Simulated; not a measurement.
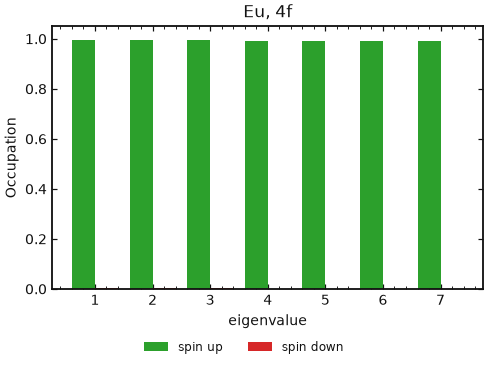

Eigenvalues of the local occupation matrix of the f shell (Löwdin-orthogonalised atomic projectors).

System: EuBi3, space group R-3m, 4 atoms in the cell, EuBi3 type.

Method: DFT LDA+U, scalar-relativistic, plane waves, PAW, Ueff = 4 eV on Eu f, spin-polarised, 3×3×3 k mesh, Gaussian smearing of 0.05 eV.

Question: What configuration do these occupations show?

Answer: Counting eigenvalues over 0.6 as filled, Eu has 7 filled f states (f⁷), 7 up and 0 down; the eigenvalues sum to 7.0.

The k mesh is coarse for this system. Spin-orbit coupling is left out, which matters for Bi and Eu. Open shells can settle in several states, and this one need not be the lowest.

Cost: the LDA+U single point behind this (4 atoms in its input) took 12 s of wall time on 4 threads of Arm Neoverse V2, with a peak memory of 0.46 GiB. The host was shared, so the time is rough. The program was a development build.
